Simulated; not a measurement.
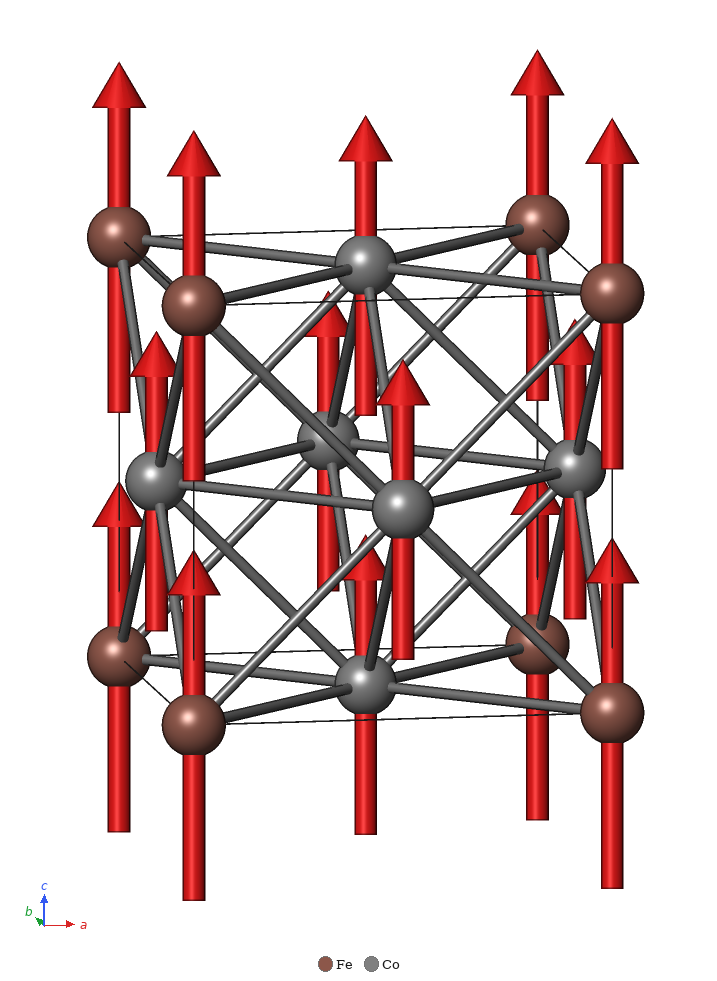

We look at a ball-and-stick model of the crystal slightly off an axis. The frame is the simulation cell; atoms at its boundary are shown with their periodic copies. Arrows are the site magnetic moments above 0.25 μB; longer means larger, and red and blue are up and down (without spin-orbit coupling the axis itself is arbitrary).

This is the state reached for FeCo$_{3}$. Calculation details: DFT PBEsol, scalar-relativistic, plane waves, PAW; wavefunction cutoff 420 eV, Brillouin-zone sampling on a 12×12×12 mesh, Gaussian smearing of 0.1 eV, collinear spins.

Q: Describe the spin arrangement.

A: Ferromagnetic (within this cell). Site moments: 1 Fe +2.6 μB and 3 Co +1.7 μB. The net spin moment of the whole cell is 7.4 μB.

The initial geometry was a structure listed in the Materials Project. Earlier steps of the study may have refined or changed the cell and positions. The program was used for an electronic-structure calculation on it.

At this level of theory the cell isn't at rest (stretched, at -8 GPa), so its distances can differ from those at equilibrium, the more so the softer the solid, and its magnetic state may change on relaxation.

Cost: the PBEsol single point behind this (4 atoms in its input) took 25 s on one thread of AMD EPYC 7R13 (Zen 3), with a peak memory of 0.66 GiB. Launch command: `dft run input.yaml --threads 1 --pin off --max-ram 2560MiB --backend cpu --events-out ev --progress --plain --runs-dir out`. The host was shared with other jobs. The program was a development build.
